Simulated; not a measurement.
# AlN+ (doublet): from Hartree-Fock to the top rungs, cc-pVDZ, part 2 of 2

Gaussian basis; cc-pVDZ, core rule «outside noble gas», up to 6 orbitals frozen.

### Step 11. CASSCF and NEVPT2, 7 electrons in 8 orbitals

in.yaml

```yaml
crystal:
  periodic: [false, false, false]
  atoms:
    - {symbol: Al, position_ang: [0.000000, 0.000000, 0.000000]}
    - {symbol: N, position_ang: [0.000000, 0.000000, 1.668087]}
basis:
  gaussian: {orbitals: cc-pVDZ}
total_charge: 1
magnetization: {spin_polarized: false, initial_magnetization: 1}
correlation: {method: sc_nevpt2, electrons: outside_noble_gas, active_space: {window: {electrons: 7, orbitals: 8}, shells: [{species: Al, l: s, shell: 3}, {species: Al, l: p, shell: 3}, {species: "N", l: s, shell: 2}, {species: "N", l: p, shell: 2}]}}
```

Command:

```sh
> dft run in.yaml --threads 1 --pin off --events-out ev --progress --plain --max-ram 2393MiB
```

The log of the run, cut to the lines that bear on the results:

```text
Functional definition: HF
  name "HF"
  cite "Fock, Z. Phys. 61, 126 (1930) doi:10.1007/BF01340294"
  parent pbe
[...]
574 factors; integrals over basis functions are off by at most 8.7e-8 eV
[...]
mean field -8051.53044226 eV, -295.8882862296 hartree, gradient 7.3e-7 eV, S^2 0.750000; 13 other end points of the search recorded, 0 dependent functions left out
reference -8051.53044226 eV, -295.8882862296 hartree; 10, 9 occupied and 22, 23 virtual orbitals, 574 factors
state -8055.53136914 eV, -296.0353175806 hartree
state -8055.53136914 eV, -296.0353175806 hartree; corrected -8057.37227448 eV, -296.1029696040 hartree
Total energy: -8057.37227448 eV, -296.1029696040 hartree
Checks for a lower state left out: starts, orbital_swaps
```

Run time: 3.5 s. Hardware: 1 thread of Arm Neoverse V1, shared host.

From the report: 980 determinants; active occupations 1.98, 1.94, 1.69, 0.99, 0.31, 0.06, 0.02, 0.01.

### Step 12. Full CI

in.yaml

```yaml
crystal:
  periodic: [false, false, false]
  atoms:
    - {symbol: Al, position_ang: [0.000000, 0.000000, 0.000000]}
    - {symbol: N, position_ang: [0.000000, 0.000000, 1.668087]}
basis:
  gaussian: {orbitals: cc-pVDZ}
total_charge: 1
magnetization: {spin_polarized: false, initial_magnetization: 1}
correlation: {method: fci, electrons: outside_noble_gas}
```

Same command.

The log of the run, cut to the lines that bear on the results:

```text
Functional definition: HF
  name "HF"
  cite "Fock, Z. Phys. 61, 126 (1930) doi:10.1007/BF01340294"
  parent pbe
[...]
574 factors; integrals over basis functions are off by at most 8.7e-8 eV
[...]
mean field -8051.53044226 eV, -295.8882862296 hartree, gradient 7.3e-7 eV, S^2 0.750000; 13 other end points of the search recorded, 0 dependent functions left out
[...]
determinant -8051.53044226 eV, -295.8882862296 hartree, with singles and doubles -8057.41965595 eV, -296.1047108409 hartree
determinant -8051.41801275 eV, -295.8841545215 hartree, with singles and doubles -8055.85097994 eV, -296.0470630608 hartree
determinant -8049.33636241 eV, -295.8076552824 hartree, with singles and doubles -8054.61900065 eV, -296.0017886571 hartree
determinant -8049.14495225 eV, -295.8006210889 hartree, with singles and doubles -8053.38743461 eV, -295.9565294399 hartree
determinant -8051.53044226 eV, -295.8882862296 hartree, with singles and doubles -8057.44481233 eV, -296.1056353208 hartree
unrestricted determinant -8053.86114846 eV, -295.9739381029 hartree, S^2 1.7622
6 core orbitals not correlated: weight in the atoms' cores, before any rotation towards them, 1.000 or more for the frozen orbitals, at most 0.000 for the correlated occupied ones
reference -8051.53044226 eV, -295.8882862296 hartree; 4, 3 occupied and 22, 23 virtual orbitals, 574 factors
state -8057.87550496 eV, -296.1214629831 hartree
Total energy: -8057.87550496 eV, -296.1214629831 hartree
```

Run time: 3.5 min. Hardware: 1 thread of Arm Neoverse V1, shared host; peak memory 0.95 GiB.

From the report: 9,717,824 determinants, symmetry B2.

### Step 13. Full CI in the symmetry of the determinant

Changes to in.yaml since step 12:

```diff
@@ -6,3 +6,3 @@
 basis:
-  gaussian: {orbitals: cc-pVDZ}
+  gaussian: {orbitals: cc-pVDZ, occupation: {up: {"A1": 6, "B1": 2, "B2": 2}, down: {"A1": 6, "B1": 1, "B2": 2}}}
 total_charge: 1
```

Same command.

The log of the run, cut to the lines that bear on the results:

```text
Functional definition: HF
  name "HF"
  cite "Fock, Z. Phys. 61, 126 (1930) doi:10.1007/BF01340294"
  parent pbe
[...]
574 factors; integrals over basis functions are off by at most 8.7e-8 eV
[...]
mean field -8051.53044226 eV, -295.8882862296 hartree, gradient 7.3e-7 eV, S^2 0.750000; 0 other end points of the search recorded, 0 dependent functions left out
[...]
unrestricted determinant -8053.86114846 eV, -295.9739381029 hartree, S^2 1.7622
6 core orbitals not correlated: weight in the atoms' cores, before any rotation towards them, 1.000 or more for the frozen orbitals, at most 0.000 for the correlated occupied ones
reference -8051.53044226 eV, -295.8882862296 hartree; 4, 3 occupied and 22, 23 virtual orbitals, 574 factors
state -8057.87550495 eV, -296.1214629826 hartree
Total energy: -8057.87550495 eV, -296.1214629826 hartree
```

Wall time 49 s (1 thread of Arm Neoverse V1, shared host); peak memory 0.94 GiB.

From the report: 9,717,824 determinants, symmetry B1.

### Step 14. How many determinants matter

Natural occupations of the FCI state about the gap (report; correlated orbitals 1 to 10): 1.967, 1.902, 1.680, 0.982, 0.302, 0.079, 0.024, 0.017, 0.007, 0.006. The count of effectively unpaired electrons, Σ n²(2 − n)², is 1.62; a single determinant of this spin has 1.

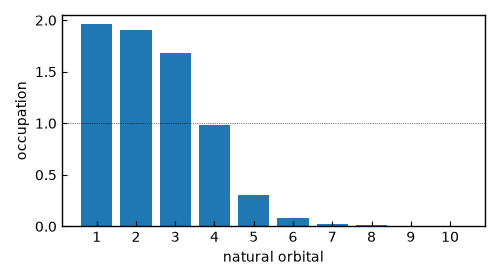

Natural occupations of the FCI state.

### Step 15. The ladder

The yardstick is full CI for this spin, exact in this basis with these frozen cores. Rows without a time come out of other runs: HF, MP2 and CCSD of CCSD(T), CCSDT of CCSDT(Q), CASSCF and MRCISD of the multireference runs.

Differences are taken before rounding.

| method | energy from the lowest RHF (kJ/mol) | from FCI (kJ/mol) | time |
| --- | --- | --- | --- |
| RHF | 0.0 | +612.2 |  |
| RMP2 | -495.1 | +117.1 |  |
| UMP2 | -490.6 | +121.6 |  |
| CISD | -525.9 | +86.3 | 1.4 s |
| RCCSD | -570.7 | +41.5 |  |
| UCCSD | -569.9 | +42.3 |  |
| RCCSD(T) | -604.0 | +8.2 | 2.7 s |
| UCCSD(T) | -604.0 | +8.2 | 4.4 s |
| BCCD(T) | -598.8 | +13.4 | 3 s |
| RCCSDT | -608.2 | +4.1 |  |
| UCCSDT | -608.1 | +4.2 |  |
| RCCSDT(Q) | -613.1 | -0.8 | 8 s |
| UCCSDT(Q) | -614.0 | -1.8 | 10 s |
| CASSCF valence | -386.0 | +226.2 |  |
| NEVPT2 valence | -563.7 | +48.6 | 3.5 s |
| NEVPT4(SD) valence | -604.7 | +7.5 | 4.1 s |
| MRCISD valence | -601.3 | +10.9 |  |
| MRCISD+Q valence | -608.6 | +3.6 | 4.2 s |
| FCI | -612.2 | 0 | 3.5 min |

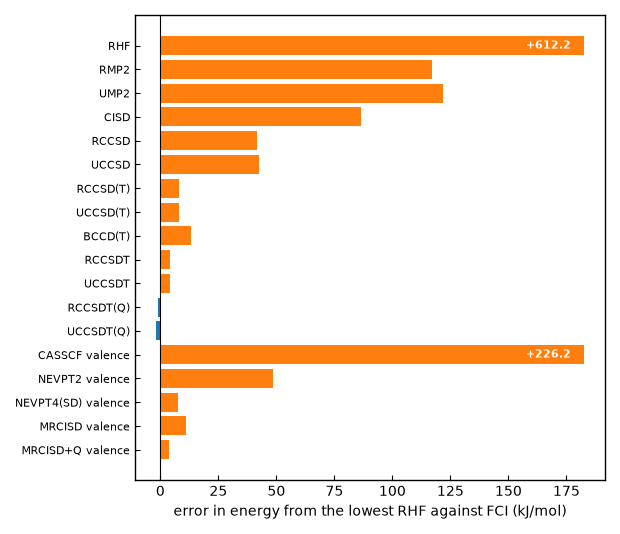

Deviations from FCI, method by method. Bars with a number in them are cut short.

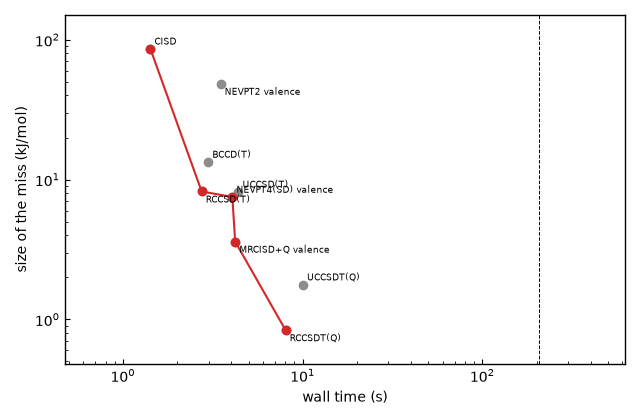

Miss against cost. Red marks the levels that no quicker level drawn beats (of those quicker than the yardstick), and the dashed line is the time of FCI. Times are from a shared host.

Left out of the table: UHF (another determinant or state than the rows shown).

The program flags RCCSD(T), UCCSD(T), BCCD(T), RCCSDT(Q), UCCSDT(Q) as in doubt (see the logs), so those rows may rest on another solution; read them beside their warnings.

### Step 16. Outcome

What follows sums up all 2 parts.

| quantity | value |
| --- | --- |
| FCI below the RHF energy | -6.3452 eV |
| RMP2 from FCI | +117.1 kJ/mol |
| UMP2 from FCI | +121.6 kJ/mol |
| RCCSD from FCI | +41.5 kJ/mol |
| RCCSD(T) from FCI | +8.2 kJ/mol |
| UCCSD(T) from FCI | +8.2 kJ/mol |
| RCCSDT(Q) from FCI | -0.8 kJ/mol |
| UCCSDT(Q) from FCI | -1.8 kJ/mol |
| NEVPT2 valence from FCI | +48.6 kJ/mol |
| NEVPT4(SD) valence from FCI | +7.5 kJ/mol |
| MRCISD+Q valence from FCI | +3.6 kJ/mol |
| levels within 1 kcal/mol (43 meV) | RCCSDT, UCCSDT, RCCSDT(Q), UCCSDT(Q), MRCISD+Q valence |
| T1 diagnostic | 0.083 |
| effectively unpaired electrons | 1.62 |

RCCSD(T) misses by +8.2 kJ/mol, 1.3 % of the correlation energy. RCCSDT(Q), UCCSDT(Q) fall below full CI: unrestricted runs freeze a spin-polarised core, another one than full CI's, and coupled cluster isn't variational. The occupations show some static correlation. Of the multireference levels listed MRCISD+Q valence comes nearest in total energy (+3.6 kJ/mol), which doesn't show that its space is the better one. Coupled cluster took another determinant than the lowest Hartree-Fock one. These misses are within one basis, not against nature; the frozen cores of restricted and unrestricted runs differ, which can shift their rows.

For cost: RCCSDT(Q) gets within 0.8 kJ/mol in 8 s, where FCI took 3.5 min; the quickest level in the cost chart, CISD, takes 1.4 s and misses by 86.3 kJ/mol.
